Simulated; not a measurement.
**Single-point calculation of SnBH₅O**

- system: SnBH₅O
- method: RKS PBE0-D4/def2-TZVPP

The geometry comes from this level: PBE0-D4/def2-TZVP.

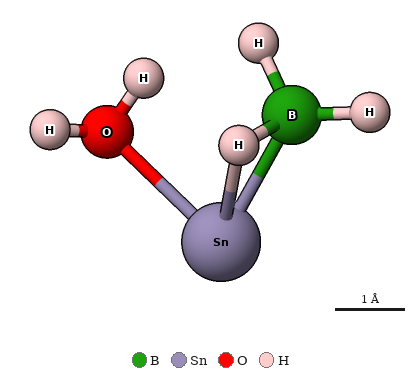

The structure (ball-and-stick view, seen at a tilt). Sticks mark near contacts. Bond lengths as drawn: B–H 1.20 to 1.31 Å, B–Sn 2.18 Å, H–O 0.96 to 0.97 Å, H–Sn 2.09 Å and O–Sn 2.38 Å.

The input:
```yaml
crystal:
  periodic: [false, false, false]
  atoms:
    - {symbol: B, position_ang: [-0.558692, 0.493852, -0.212344]}
    - {symbol: Sn, position_ang: [-0.031835, -1.614645, -0.417638]}
    - {symbol: O, position_ang: [0.983533, -1.135499, 1.679821]}
    - {symbol: H, position_ang: [0.685568, -0.208283, 1.714347]}
    - {symbol: H, position_ang: [-1.268600, 1.080171, -0.980127]}
    - {symbol: H, position_ang: [-0.392497, 0.996530, 0.884960]}
    - {symbol: H, position_ang: [0.621777, 0.342433, -0.756929]}
    - {symbol: H, position_ang: [1.942683, -1.144936, 1.752312]}
basis:
  gaussian: {orbitals: def2-TZVPP}
hamiltonian: {xc: pbe0, dispersion: d4}
output: {orbitals: {seedname: orbitals}}
```

Command:
```bash
dft run in.yaml --threads 2 --pin off --events-out ev --progress --plain --max-ram 4352MiB
```

The program's output:
```
Functional definition: PBE0
  name "PBE0"
  cite "Adamo & Barone, J. Chem. Phys. 110, 6158 (1999) doi:10.1063/1.478522"
  cite "Perdew, Burke & Ernzerhof, Phys. Rev. Lett. 77, 3865 (1996) doi:10.1103/PhysRevLett.77.3865"
  parent pbe
  parameter a = 0.25
  parameter kappa = 0.804
  parameter beta = 0.06672455060314922
  exchange = (1 - a)*pbe_x(kappa = kappa, mu = beta*pi^2/3) + a*exact_x
  correlation = pbe_c(beta = beta)
1076 factors; their error is unknown
mean field evaluation 1: about -8623.9707 eV, gradient 6.3e1 eV
mean field evaluation 2: about -8607.4858 eV, gradient 9.7e1 eV
mean field evaluation 4: about -8633.5516 eV, gradient 4.1e0 eV
mean field evaluation 8: about -8633.5871 eV, gradient 1.6e-1 eV
mean field evaluation 16: about -8633.6701 eV, gradient 3.1e-4 eV
mean field -8633.67010052 eV, -317.2815240825 hartree, gradient 1.7e-5 eV, S^2 0.000000; 0 other end points of the search recorded, 0 dependent functions left out
reference -8633.67013266 eV, -317.2815252634 hartree; 20, 20 occupied and 162, 162 virtual orbitals, 1076 factors
Total energy: -8633.79241318 eV, -317.2860189898 hartree
```

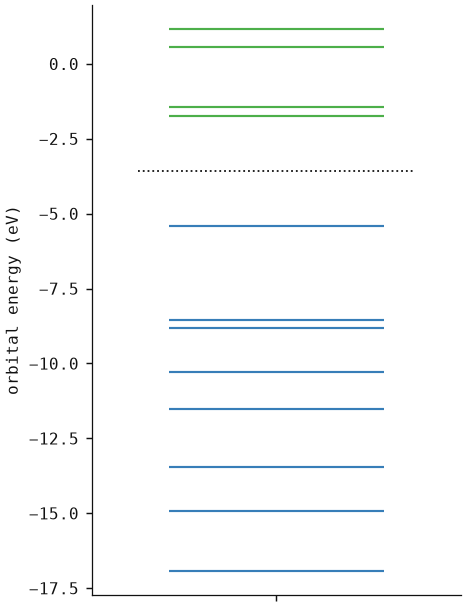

Orbital energies near the frontier; the dotted line parts filled from empty levels, and levels within 0.02 eV of each other stand side by side. Highest filled −5.40 eV, lowest empty −1.73 eV, 3.67 eV apart.

Summary:

- outcome: converged
- total energy: −8633.7924 eV
- mean-field energy: −8633.6701 eV
- dispersion energy: −0.1223 eV
- SCF solution under orbital rotations: stable
- HOMO: −5.40 eV
- LUMO: −1.73 eV
- hardware: 2 threads of Arm Neoverse V1, 23 GiB of memory available, shared host
- wall time: 3.1 s (CPU time 5.8 s)
- peak memory: 0.32 GiB
